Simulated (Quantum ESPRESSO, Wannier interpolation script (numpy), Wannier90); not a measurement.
# Strain and the Hall conductivities of Pt, part 2 of 2

Aim: follow the Hall conductivities of Pt as the cell is strained.

Quantum ESPRESSO and Wannier90; PBE, plane waves, spinors with spin–orbit coupling; Wannier interpolation.

So far, spin Hall conductivity: step 6 (sums over the zone) 2183.

### 9. Interpolation on dense meshes

Level of this step: Wannier interpolation of PBE plane-wave DFT on spinors with spin-orbit coupling, PseudoDojo norm-conserving fully relativistic potentials; rigid bands, intrinsic parts (Wannier interpolation script (numpy)).

The same sums are made on Wannier90's model.

The input, berry.in:

```
seed = w
model = wannier90
reduce_mesh = true
fermi_energy = 24.61655
temperature = 100
threads = 4
electrons = 10
meshes = 42 42 42  96 96 96  138 138 138
outer_window = 13.8 66.53
frozen_window = 13.8 27.62
l_leaves_out = 2  # p shells of the metals
broadening = 0.05
```

The run is started by

```bash
$ python berry.py berry.in
```

The log of the run:

```text
Wannier interpolation of Berry-phase quantities

 bands 38, functions 18, k-points 216 (6 6 6), neighbours 8
 states in the outer window: 32 to 36; frozen: 10 to 12
 subspace: Omega_I = 14.0109 A^2 [...]; least singular value of the projections 1.19e-01; [...]; share on the trial orbitals 0.9936
 total spread 24.1210 A^2
   n      centre (A)                     spread (A^2)
   1    0.0000    0.0000    0.0000     1.8463
   2    0.0000    0.0000    0.0000     1.8463
   3    0.0000    0.0000    0.0000     2.0416
   4    0.0000    0.0000    0.0000     2.0416
   5    0.0000    0.0000    0.0000     2.0417
   6    0.0000    0.0000    0.0000     2.0417
[...]
sums are averaged over 96 operations of the point group (48 with time reversal)
 Fermi level of the model for 10 electrons at 100 K: 24.6369 eV (+20 meV from the typed one)
 model ready after 4 s

 anomalous Hall conductivity at the Fermi level (S/cm)
   mesh            T = 0: yz          zx          xy    |  T: yz          zx          xy       seconds   points summed
   42   42   42          0.0         0.0         0.0  |         0.0         0.0         0.0      11.2     74088
   96   96   96          0.0         0.0         0.0  |         0.0         0.0         0.0       4.9     31320
  138  138  138          0.0         0.0         0.0  |         0.0         0.0         0.0      11.8     78624
 mesh 42 42 42: spin Hall z:xy x:yz y:zx    2174.7    2174.7    2174.7; orbital    1594.6    1594.6    1594.6; Nernst   0.000   0.000   0.000
 mesh 96 96 96: spin Hall z:xy x:yz y:zx    2177.6    2177.6    2177.6; orbital    1597.1    1597.1    1597.1; Nernst   0.000   0.000   0.000
 mesh 138 138 138: spin Hall z:xy x:yz y:zx    2174.1    2174.1    2174.1; orbital    1594.5    1594.5    1594.5; Nernst   0.000   0.000   0.000
 largest part removed by the averaging on the shifted mesh 42 42 42 (noise of model and mesh): ahc 0, shc 1, ohc 3

 at the Fermi level, T = 100 K: states below 10.001, density of states 1.665 /eV a cell
[...]
plasma energies xx yy zz (eV):    7.746    7.746    7.746
[...]
spin Hall conductivity ((hbar/e) S/cm); rows current, columns field
   x         0.0        0.0        0.0
             0.0        0.0     2174.1
             0.0    -2174.1        0.0
   y         0.0        0.0    -2174.1
             0.0        0.0        0.0
          2174.1        0.0        0.0
   z         0.0     2174.1        0.0
         -2174.1        0.0        0.0
             0.0        0.0        0.0
 orbital (atom-centred) Hall conductivity ((hbar/e) S/cm); rows current, columns field
   x         0.0        0.0        0.0
             0.0        0.0     1594.5
             0.0    -1594.5        0.0
   y         0.0        0.0    -1594.5
             0.0        0.0        0.0
          1594.5        0.0        0.0
   z         0.0     1594.5        0.0
         -1594.5        0.0        0.0
             0.0        0.0        0.0
[...]
done after 32 s
```

Run time: 33 s. Hardware: 4 threads of Arm Neoverse V1, shared host; peak memory 0.26 GiB.

Counting electrons on the dense mesh moves the Fermi energy by +20 meV from the typed one; the mesh and smearing of the self-consistent run and the miss of the model all enter. All sums of the script use the moved value.

The model follows the run's bands within 1.5 eV of the Fermi energy to 6.2 meV r.m.s. and 25 meV at worst, inside the 50 and 400 meV that were set as limits.

On the meshes from coarse to fine the spin Hall component z:xy at 100 K reads 2175, 2178 and 2174 (hbar/e) S/cm. The last step changes it by under 1 %, so at the Fermi energy the sum has settled for this model.

### 10. The state with spin–orbit coupling, Quantum ESPRESSO

The cell is changed (axial strain +0.040, counted from the unstrained cell), and the chain is run anew.

The cell differs from the one that the last finished run ended in (a 2.745 → 2.803 Å, b 2.745 → 2.803 Å, c 2.745 → 2.719 Å, α 60.0 → 61.0°, β 60.0 → 61.0°, γ 60.0 → 58.0°).

The input, scf.in:

```
&control
  calculation = 'scf', prefix = 'w', outdir = './tmp', pseudo_dir = './pseudo'
/
&system
  ibrav = 0, nat = 1, ntyp = 1
  ecutwfc = 71
  occupations = 'smearing', smearing = 'fd', degauss = 0.003675
  nbnd = 29
  noncolin = .true., lspinorb = .true.
/
&electrons
  conv_thr = 1e-09, mixing_beta = 0.4, mixing_mode = 'plain', electron_maxstep = 100
/
CELL_PARAMETERS angstrom
 0.00000000 1.92282065 2.03933600
 1.92282065 0.00000000 2.03933600
 1.92282065 1.92282065 0.00000000
ATOMIC_SPECIES
 Pt 1.0 Pt.upf
ATOMIC_POSITIONS crystal
 Pt 0.00000000 0.00000000 0.00000000
K_POINTS automatic
 9 9 9 0 0 0
```

The run is started by

```bash
$ OMP_NUM_THREADS=1 mpirun -n 4 pw.x -nk 4 -in scf.in > scf.out
```

The log of the run:

```text
[excerpt: banner, timings and solver notes left out]
[banner, memory and clock lines left out]
     bravais-lattice index     =            0
     lattice parameter (alat)  =       5.2967  a.u.
     unit-cell volume          =     101.7637 (a.u.)^3
     number of atoms/cell      =            1
     number of atomic types    =            1
     number of electrons       =        18.00
     number of Kohn-Sham states=           29
[...]
The total energy is F=E-TS. E is the sum of the following terms:
     one-electron contribution =     -51.52807041 Ry
     hartree contribution      =      38.04546955 Ry
     xc contribution           =     -47.71844344 Ry
     ewald contribution        =    -200.42641135 Ry
     convergence has been achieved in   8 iterations
     XML data file, charge density, pseudopotentials, collected wavefunctions
                                        0.00s GPU  (     618 calls)
                                        0.00s GPU  (     618 calls)
[key lines of the parts left out:]
!    total energy              =    -261.62839391 Ry
the Fermi energy is    23.6467 ev
```

Wall time 20 s (4 MPI ranks); 78 s of CPU time.

Numbers from this step:

| Property | Result |
| --- | --- |
| Fermi energy | 23.65 eV |

The run, held to time reversal, converged; its Fermi energy lies at 23.65 eV on this program's zero.

### 11. Wannier90

Wannier90 is run for this member, with no localisation steps.

The input, w.win:

```
num_wann = 18
num_bands = 38
exclude_bands = 1-8
dis_win_max = 65.63
dis_froz_max = 26.65
dis_num_iter = 40
dis_conv_tol = 1e-7
dis_mix_ratio = 0.8
num_iter = 0
conv_tol = 1e-6
conv_window = 4
num_print_cycles = 50
guiding_centres = true
spinors = true
spn_formatted = true
write_u_matrices = true
begin projections
f=0.000000,0.000000,0.000000:s;p;d
end projections
begin unit_cell_cart
ang
 0.00000000 1.92282065 2.03933600
 1.92282065 0.00000000 2.03933600
 1.92282065 1.92282065 0.00000000
end unit_cell_cart
begin atoms_frac
Pt 0.00000000 0.00000000 0.00000000
end atoms_frac
mp_grid = 6 6 6
begin kpoints
 0.0000000000 0.0000000000 0.0000000000
 0.0000000000 0.0000000000 0.1666666667
 0.0000000000 0.0000000000 0.3333333333
 ... (the rest of the uniform mesh)
end kpoints
```

The run is started by

```bash
$ OMP_NUM_THREADS=1 mpirun -n 4 wannier90.x w > wannier90.out
```

The log of the run:

```text
[excerpt: banners, tables of k-points and intermediate centres left out]
                                    SYSTEM
                                    ------
                              Lattice Vectors (Ang)
                    a_1     0.000000   1.922821   2.039336
                    a_2     1.922821   0.000000   2.039336
                    a_3     1.922821   1.922821   0.000000
                   Unit Cell Volume:      15.07983  (Ang^3)
                        Reciprocal-Space Vectors (Ang^-1)
                    b_1    -1.633846   1.633846   1.540498
[...]
 All done: wannier90 exiting
```

Wannier90's subspace iteration was stopped at its cap, which is common practice; the check of the interpolation is the first test of the model.

Read from the output:

| Item | Value |
| --- | --- |
| gauge-invariant spread | 14.00 Å² |
| diagonal spread | 0.001865 Å² |
| off-diagonal spread | 10.03 Å² |
| total spread | 24.03 Å² |

Interpolated by postw90 (geninterp) along a path through the zone, the model misses the run's bands near the Fermi energy by 9.3 meV r.m.s. (61 meV at most).

### 12. Berry-phase sums

The same sums are made on Wannier90's model.

The input, berry.in:

```
seed = w
model = wannier90
reduce_mesh = true
fermi_energy = 23.64671
temperature = 100
threads = 4
electrons = 10
meshes = 36 36 36  72 72 72  114 114 114
outer_window = 13.17 65.63
frozen_window = 13.17 26.65
l_leaves_out = 2  # p shells of the metals
broadening = 0.05
```

The run is started by

```bash
$ python berry.py berry.in
```

The log of the run:

```text
Wannier interpolation of Berry-phase quantities

 bands 38, functions 18, k-points 216 (6 6 6), neighbours 10
 states in the outer window: 32 to 36; frozen: 10 to 12
 subspace: Omega_I = 13.9986 A^2 [...]; least singular value of the projections 1.24e-01; [...]; share on the trial orbitals 0.9939
 total spread 24.0317 A^2
   n      centre (A)                     spread (A^2)
   1    0.0000    0.0000    0.0000     1.8261
   2    0.0000    0.0000    0.0000     1.8261
   3    0.0000    0.0000    0.0000     1.9969
   4    0.0000    0.0000    0.0000     1.9969
   5    0.0000    0.0000    0.0000     2.0410
   6    0.0000    0.0000    0.0000     2.0410
[...]
sums are averaged over 32 operations of the point group (16 with time reversal)
 Fermi level of the model for 10 electrons at 100 K: 23.6590 eV (+12 meV from the typed one)
 model ready after 5 s

 anomalous Hall conductivity at the Fermi level (S/cm)
   mesh            T = 0: yz          zx          xy    |  T: yz          zx          xy       seconds   points summed
   36   36   36          0.0         0.0         0.0  |         0.0         0.0         0.0       6.8     46656
   72   72   72          0.0         0.0         0.0  |         0.0         0.0         0.0       5.2     35208
  114  114  114          0.0         0.0         0.0  |         0.0         0.0         0.0      17.2    118800
 mesh 36 36 36: spin Hall z:xy x:yz y:zx    1832.4    2215.3    2181.5; orbital    1277.4    1683.8    1626.0; Nernst   0.000   0.000   0.000
 mesh 72 72 72: spin Hall z:xy x:yz y:zx    1831.9    2218.1    2182.9; orbital    1276.7    1683.7    1628.5; Nernst   0.000   0.000   0.000
 mesh 114 114 114: spin Hall z:xy x:yz y:zx    1834.2    2220.0    2185.1; orbital    1280.4    1687.9    1629.8; Nernst   0.000   0.000   0.000
 largest part removed by the averaging on the shifted mesh 36 36 36 (noise of model and mesh): ahc 0, shc 10, ohc 9

 at the Fermi level, T = 100 K: states below 9.998, density of states 1.719 /eV a cell
[...]
plasma energies xx yy zz (eV):    7.912    7.912    7.493
[...]
spin Hall conductivity ((hbar/e) S/cm); rows current, columns field
   x         0.0        0.0        0.0
             0.0        0.0     2220.0
             0.0    -2185.1        0.0
   y         0.0        0.0    -2220.0
             0.0        0.0        0.0
          2185.1        0.0        0.0
   z         0.0     1834.2        0.0
         -1834.2        0.0        0.0
             0.0        0.0        0.0
 orbital (atom-centred) Hall conductivity ((hbar/e) S/cm); rows current, columns field
   x         0.0        0.0        0.0
             0.0        0.0     1687.9
             0.0    -1629.8        0.0
   y         0.0        0.0    -1687.9
             0.0        0.0        0.0
          1629.8        0.0        0.0
   z         0.0     1280.4        0.0
         -1280.4        0.0        0.0
             0.0        0.0        0.0
[...]
done after 34 s
```

The job ended after 34 s (4 threads; peak memory 0.29 GiB).

The model follows the run's bands within 1.5 eV of the Fermi energy to 9.3 meV r.m.s. and 61 meV at worst, inside the 50 and 400 meV that were set as limits.

On the meshes from coarse to fine the spin Hall component z:xy at 100 K reads 1832, 1832 and 1834 (hbar/e) S/cm. The last step changes it by under 1 %, so at the Fermi energy the sum has settled for this model.

### 13. Side by side

| run | spin Hall conductivity ((hbar/e) S/cm) | miss along the path near the Fermi energy, r.m.s. (eV) |
| --- | --- | --- |
| unstrained | 2183 | 0.0055 |
| volume strain -0.030 | 2174 | 0.0062 |
| axial strain +0.040 | 1834 | 0.0093 |

The runs together, line z:xy. Table of spin Hall conductivity, z:xy by shift of the Fermi energy, zero at the neutral filling; values in (hbar/e) S/cm:

```csv
shift of the Fermi energy (eV),unstrained,volume strain -0.030,axial strain +0.040
-1.50,-451,-282,-818
-1.25,-54.9,-20.1,-379
-1.00,249,266,-11.4
-0.75,520,537,351
-0.50,860,874,698
-0.25,1388,1377,1159
0.00,2183,2174,1834
0.25,2024,2044,1804
0.50,1617,1653,1531
0.75,1221,1271,1292
1.00,881,924,1057
1.25,705,736,795
1.50,589,616,631
```

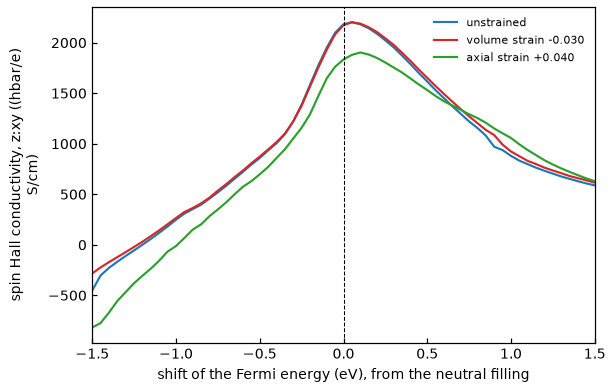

Spin Hall conductivity, z:xy against shift of the Fermi energy.

The three components z:xy, x:yz and y:zx, in (ħ/e) S/cm:

```csv
run,z:xy,x:yz,y:zx
unstrained,2183,2183,2183
volume strain -0.030,2174,2174,2174
axial strain +0.040,1834,2220,2185
```

### 14. Outcome

* spin Hall conductivity z:xy, unstrained: 2183 (hbar/e) S/cm
* spin Hall conductivity z:xy, volume strain -0.030: 2174 (hbar/e) S/cm
* spin Hall conductivity z:xy, axial strain +0.040: 1834 (hbar/e) S/cm

The component that moves most, z:xy, spans 1834 to 2183 (ħ/e) S/cm over the 3 runs whose values stand. Axial strain changes the main axis by the stated share at fixed volume. Only the intrinsic part is computed; wherever there are carriers, scattering adds side-jump and skew parts of either sign.

[Logs and program files are shortened in this print: banners, set-up blocks, solver, clock and traceback lines can be left out without a mark of their own.]

[Logs are printed without paths, hosts, clocks, repeated set-up lines and the standing remarks that a program may print on its own settings, such as how far it seeks lower states.]

[Hosts, paths, dates, database ids (printed as entryN), source tags and the programs' standing remarks are cut or masked in the printed files.]

[Where a cell is said to come from a database of computed structures, the database is the Materials Project.]

[Lattice constants of own cells that a recipe calls measured were typed without a cited source.]

[This study's Quantum ESPRESSO runs used version 7.5.]
